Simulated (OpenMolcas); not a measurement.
## Multiconfigurational calculation, with input and output: I⁵⁺

I⁵⁺. Computed at this level: state-averaged MS-RASPT2, IPEA shift 0.35, active space 2 electrons in the shells 5s 5p 5d; RAS3 5d with at most 2 electrons, basis ANO-R1, X2C scalar Hamiltonian, spin-orbit coupling by RASSI with atomic mean-field integrals (OpenMolcas).

## Key numbers

- outcome: converged
- lowest level: 5s² ¹S₀
- first excited level: 5s 5p ³P°₀, 76,742 cm⁻¹ (measured: 85,666)
- energy of the lowest spin-free term: −7107.36334 hartree
- energy of the lowest spin-orbit level: −7107.36344 hartree
- CASPT2 correlation energy: −0.0011 hartree
- largest spread among components of a term: 0.1 cm⁻¹
- lowest reference weight: 0.999
- hardware: 1 thread of Arm Neoverse V1, 24 GiB of memory available, shared host
- wall time: 3 s

## Remarks

Limits: extra active shells serve correlation only, their own levels not computed; small basis contracted for the neutral atom, rough for a high charge; only configurations of the active space are included.

## Input
```
&GATEWAY
Coord
1

I 0.0 0.0 0.0
Basis=ANO-R1
Group=XYZ
NoMove
AngMom=0.0 0.0 0.0
AMFI
&SEWARD
&RASSCF
FileOrb=start.orb
Symmetry=1
Spin=3
nActEl=2 0 0
Inactive=14 9
Ras2=1 3
CIRoot=3 3 1
SDav=3
CIMx=300
Iter=120 100
PrWF=0.3
OrbListing=Nothing
MaxOrb=0
Atom
>>> COPY $Project.JobIph JOBPRE
&RASSCF
FileOrb=start.orb
Symmetry=1
Spin=3
nActEl=2 0 2
Inactive=14 9
Ras2=1 3
Ras3=5 0
CIRoot=3 3 1
SDav=18
CIMx=300
Iter=120 100
PrWF=0.3
OrbListing=Nothing
MaxOrb=0
Thrs=2.0e-7 1.0e-1 5.0e-4
Atom
>>> COPY $Project.JobIph JOB001
&RASSCF
FileOrb=start.orb
Symmetry=1
Spin=1
nActEl=2 0 2
Inactive=14 9
Ras2=1 3
Ras3=5 0
CIRoot=7 7 1
SDav=27
CIMx=300
Iter=120 100
PrWF=0.3
OrbListing=Nothing
MaxOrb=0
Thrs=2.0e-7 1.0e-1 5.0e-4
Atom
>>> COPY $Project.JobIph JOB002
&RASSCF
FileOrb=start.orb
Symmetry=2
Spin=3
nActEl=2 0 2
Inactive=14 9
Ras2=1 3
Ras3=5 0
CIRoot=3 3 1
SDav=18
CIMx=300
Iter=120 100
PrWF=0.3
OrbListing=Nothing
MaxOrb=0
Thrs=2.0e-7 1.0e-1 5.0e-4
Atom
>>> COPY $Project.JobIph JOB003
&RASSCF
FileOrb=start.orb
Symmetry=2
Spin=1
nActEl=2 0 2
Inactive=14 9
Ras2=1 3
Ras3=5 0
CIRoot=3 3 1
SDav=18
CIMx=300
Iter=120 100
PrWF=0.3
OrbListing=Nothing
MaxOrb=0
Thrs=2.0e-7 1.0e-1 5.0e-4
Atom
>>> COPY $Project.JobIph JOB004
&RASSI
NrOfJobIphs=4 3 7 3 3
1 2 3
1 2 3 4 5 6 7
1 2 3
1 2 3
IphNames
JOB001
JOB002
JOB003
JOB004
EJob
SpinOrbit
DIPRint=1.0
SOCoupling=1000.0
Subsets=2
MEES
Property=10
'ANGMOM' 1 'ANGMOM' 2 'ANGMOM' 3 'MLTPL  1' 1 'MLTPL  1' 2 'MLTPL  1' 3
'AMFI' 1 'AMFI' 2 'AMFI' 3 'MLTPL  2' 6
SOProperty=3
'ANGMOM' 1 'ANGMOM' 2 'ANGMOM' 3
>>> COPY JOB001 $Project.JobIph
&CASPT2
Multistate=3 1 2 3
Frozen=14 9
IPEA=0.35
MaxIter=60
WThr=0.0 0.3 0.05
PrWF=0.5
NoMix
>>> COPY JOB002 $Project.JobIph
&CASPT2
Multistate=7 1 2 3 4 5 6 7
Frozen=14 9
IPEA=0.35
MaxIter=60
WThr=0.0 0.3 0.05
PrWF=0.5
NoMix
>>> COPY JOB003 $Project.JobIph
&CASPT2
Multistate=3 1 2 3
Frozen=14 9
IPEA=0.35
MaxIter=60
WThr=0.0 0.3 0.05
PrWF=0.5
NoMix
>>> COPY JOB004 $Project.JobIph
&CASPT2
Multistate=3 1 2 3
Frozen=14 9
IPEA=0.35
MaxIter=60
WThr=0.0 0.3 0.05
PrWF=0.5
NoMix
```

The file start.orb holds starting orbitals from an earlier step. A driver script formed the levels outside the program, from RASSI's spin-orbit matrix and the CASPT2 energies (for multi-state variants, the effective Hamiltonian), averaged over the components of each term or state. The log and the time are those of the CASPT2 step.

Run as:
```bash
OMP_NUM_THREADS=1 MOLCAS_MEM=2252 MOLCAS_PROJECT=a pymolcas a.inp > a.log  # once for each step of the input, in one work folder
```

## Log (extracts)
```
--- CASPT2 ---
Orbital specifications:
      -----------------------

      Symmetry species                           1   2
                                                ag  au
      Frozen orbitals                           14   9
      Inactive orbitals                          0   0
      Active orbitals                            6   3
      Secondary orbitals                         1  10
      Deleted orbitals                           0   0
      Number of basis functions                 21  22
Type of calculation                        MS-CASPT2
      Fock operator                              state-specific
      IPEA shift                                 0.35
      Real shift                                 0.00
      Imaginary shift                            0.00
      The input orbitals will be transformed to quasi-canonical
Reference energy:       -7106.4494653656
      E2 (Non-variational):      -0.0001842473
      E2 (Variational):          -0.0001842473
      Total energy:           -7106.4496496128
      Residual norm:              0.0000000201
      Reference weight:           0.99993
      Contributions to the CASPT2 correlation energy
      Active & Virtual Only:         -0.0001842473
      One Inactive Excited:           0.0000000000
      Two Inactive Excited:           0.0000000000
Reference energy:       -7106.4494653656
      E2 (Non-variational):      -0.0001842473
      E2 (Variational):          -0.0001842473
      Total energy:           -7106.4496496129
      Residual norm:              0.0000000201
      Reference weight:           0.99993
      Contributions to the CASPT2 correlation energy
      Active & Virtual Only:         -0.0001842473
      One Inactive Excited:           0.0000000000
      Two Inactive Excited:           0.0000000000
::    CASPT2 Root  1     Total energy:  -7106.44964961
::    CASPT2 Root  2     Total energy:  -7106.44964961
::    CASPT2 Root  3     Total energy:  -7106.44964961
::    MS-CASPT2 Root  1     Total energy:  -7106.44964961
::    MS-CASPT2 Root  2     Total energy:  -7106.44964961
::    MS-CASPT2 Root  3     Total energy:  -7106.44964961
--- CASPT2 ---
Orbital specifications:
      -----------------------

      Symmetry species                           1   2
                                                ag  au
      Frozen orbitals                           14   9
      Inactive orbitals                          0   0
      Active orbitals                            6   3
      Secondary orbitals                         1  10
      Deleted orbitals                           0   0
      Number of basis functions                 21  22
Type of calculation                        MS-CASPT2
      Fock operator                              state-specific
      IPEA shift                                 0.35
      Real shift                                 0.00
      Imaginary shift                            0.00
      The input orbitals will be transformed to quasi-canonical
Reference energy:       -7107.3622921964
      E2 (Non-variational):      -0.0010504789
      E2 (Variational):          -0.0010504789
      Total energy:           -7107.3633426752
      Residual norm:              0.0000000048
      Reference weight:           0.99962
      Contributions to the CASPT2 correlation energy
      Active & Virtual Only:         -0.0010504789
      One Inactive Excited:           0.0000000000
      Two Inactive Excited:           0.0000000000
Reference energy:       -7106.4531096618
      E2 (Non-variational):      -0.0004959667
      E2 (Variational):          -0.0004959662
      Total energy:           -7106.4536056280
      Residual norm:              0.0000002777
      Reference weight:           0.99973
      Contributions to the CASPT2 correlation energy
      Active & Virtual Only:         -0.0004959667
      One Inactive Excited:           0.0000000000
      Two Inactive Excited:           0.0000000000
::    CASPT2 Root  1     Total energy:  -7107.36334268
::    CASPT2 Root  2     Total energy:  -7106.45360563
::    CASPT2 Root  3     Total energy:  -7106.45360547
::    CASPT2 Root  4     Total energy:  -7106.45360548
::    CASPT2 Root  5     Total energy:  -7106.45360562
::    CASPT2 Root  6     Total energy:  -7106.45360548
::    CASPT2 Root  7     Total energy:  -7106.29909101
::    MS-CASPT2 Root  1     Total energy:  -7107.36334444
::    MS-CASPT2 Root  2     Total energy:  -7106.45360571
::    MS-CASPT2 Root  3     Total energy:  -7106.45360560
::    MS-CASPT2 Root  4     Total energy:  -7106.45360548
::    MS-CASPT2 Root  5     Total energy:  -7106.45360547
::    MS-CASPT2 Root  6     Total energy:  -7106.45360544
::    MS-CASPT2 Root  7     Total energy:  -7106.29908924
--- CASPT2 ---
Orbital specifications:
      -----------------------

      Symmetry species                           1   2
                                                ag  au
      Frozen orbitals                           14   9
      Inactive orbitals                          0   0
      Active orbitals                            6   3
      Secondary orbitals                         1  10
      Deleted orbitals                           0   0
      Number of basis functions                 21  22
Type of calculation                        MS-CASPT2
      Fock operator                              state-specific
      IPEA shift                                 0.35
      Real shift                                 0.00
      Imaginary shift                            0.00
      The input orbitals will be transformed to quasi-canonical
Reference energy:       -7106.9740657543
      E2 (Non-variational):      -0.0001196177
      E2 (Variational):          -0.0001196177
      Total energy:           -7106.9741853720
      Residual norm:              0.0000000037
      Reference weight:           0.99996
      Contributions to the CASPT2 correlation energy
      Active & Virtual Only:         -0.0001196177
      One Inactive Excited:           0.0000000000
      Two Inactive Excited:           0.0000000000
Reference energy:       -7106.9740657543
      E2 (Non-variational):      -0.0001196177
      E2 (Variational):          -0.0001196177
      Total energy:           -7106.9741853720
      Residual norm:              0.0000000037
      Reference weight:           0.99996
      Contributions to the CASPT2 correlation energy
      Active & Virtual Only:         -0.0001196177
      One Inactive Excited:           0.0000000000
      Two Inactive Excited:           0.0000000000
::    CASPT2 Root  1     Total energy:  -7106.97418537
::    CASPT2 Root  2     Total energy:  -7106.97418537
::    CASPT2 Root  3     Total energy:  -7106.97418537
::    MS-CASPT2 Root  1     Total energy:  -7106.97418537
::    MS-CASPT2 Root  2     Total energy:  -7106.97418537
::    MS-CASPT2 Root  3     Total energy:  -7106.97418537
--- CASPT2 ---
Orbital specifications:
      -----------------------

      Symmetry species                           1   2
                                                ag  au
      Frozen orbitals                           14   9
      Inactive orbitals                          0   0
      Active orbitals                            6   3
      Secondary orbitals                         1  10
      Deleted orbitals                           0   0
      Number of basis functions                 21  22
Type of calculation                        MS-CASPT2
      Fock operator                              state-specific
      IPEA shift                                 0.35
      Real shift                                 0.00
      Imaginary shift                            0.00
      The input orbitals will be transformed to quasi-canonical
Reference energy:       -7106.7898088635
      E2 (Non-variational):      -0.0012261451
      E2 (Variational):          -0.0012261466
      Total energy:           -7106.7910350101
      Residual norm:              0.0000004496
      Reference weight:           0.99955
      Contributions to the CASPT2 correlation energy
      Active & Virtual Only:         -0.0012261451
      One Inactive Excited:           0.0000000000
      Two Inactive Excited:           0.0000000000
Reference energy:       -7106.7898088635
      E2 (Non-variational):      -0.0012261443
      E2 (Variational):          -0.0012261457
      Total energy:           -7106.7910350092
      Residual norm:              0.0000004496
      Reference weight:           0.99955
      Contributions to the CASPT2 correlation energy
      Active & Virtual Only:         -0.0012261443
      One Inactive Excited:           0.0000000000
      Two Inactive Excited:           0.0000000000
::    CASPT2 Root  1     Total energy:  -7106.79103501
::    CASPT2 Root  2     Total energy:  -7106.79103501
::    CASPT2 Root  3     Total energy:  -7106.79103501
::    MS-CASPT2 Root  1     Total energy:  -7106.79103501
::    MS-CASPT2 Root  2     Total energy:  -7106.79103501
::    MS-CASPT2 Root  3     Total energy:  -7106.79103501
```

## Spin-orbit levels, grouped by J and assigned

| Configuration | Level | E (eV) | LS purity (%) | Landé g |
| --- | --- | --- | --- | --- |
| 5s² | ¹S₀ | 0 | 100 | – |
| 5s 5p | ³P°₀ | 9.515 | 100 | – |
| 5s 5p | ³P°₁ | 9.956 | 98 | 1.493 |
| 5s 5p | ³P°₂ | 11.13 | 100 | 1.501 |
| 5s 5p | ¹P°₁ | 15.67 | 98 | 1.009 |
| 5p² | ³P₀ | 23.42 | 93 | – |
| 5p² | ¹D₂ | 24.32 | 71 | 1.146 |
| 5p² | ³P₁ | 24.34 | 100 | 1.501 |
| 5p² | ³P₂ | 25.84 | 71 | 1.355 |

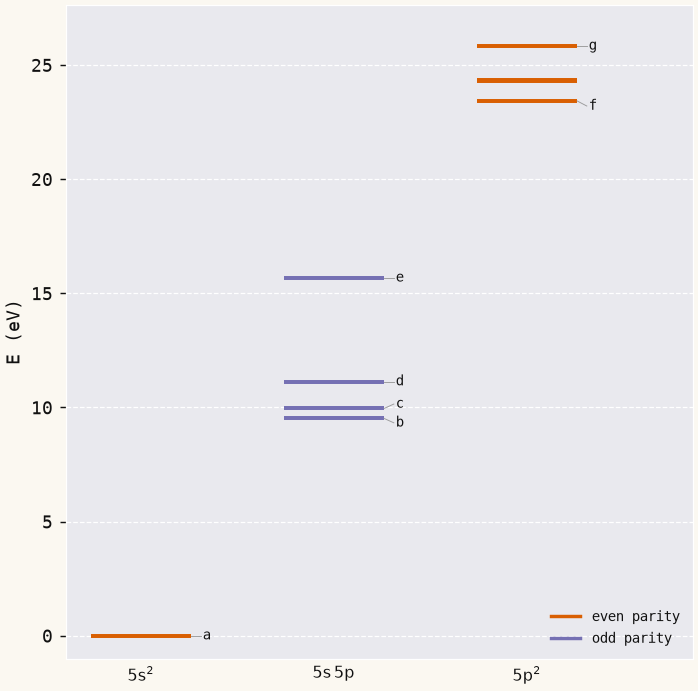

Figure 1. The lowest computed levels of I⁵⁺ (iodine, Z = 53), 7 of them lettered. a: 5s² ¹S₀ at 0; b: 5s 5p ³P°₀ at 9.51 eV; c: 5s 5p ³P°₁ at 9.96 eV; d: 5s 5p ³P°₂ at 11.1 eV; e: 5s 5p ¹P°₁ at 15.7 eV; f: 5p² ³P₀ at 23.4 eV; g: 5p² ³P₂ at 25.8 eV.

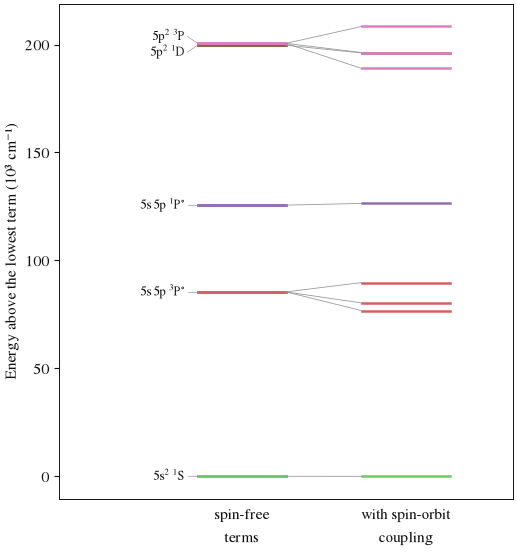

Figure 2. Terms of I⁵⁺ without and with spin-orbit coupling; the J values are left off. 5s² ¹S (at 0) gives the one level J = 0; 5s 5p ³P° (at 85,400 cm⁻¹) splits over 13,000 cm⁻¹ into J = 0, 1, 2 from the bottom up (normal); 5s 5p ¹P° (at 126,000 cm⁻¹) gives the one level J = 1; 5p² ¹D (at 200,000 cm⁻¹) gives the one level J = 2; 5p² ³P (at 201,000 cm⁻¹) splits over 19,500 cm⁻¹ into J = 0, 1, 2 from the bottom up (normal). The ground level lies 20.7 cm⁻¹ below the lowest term.
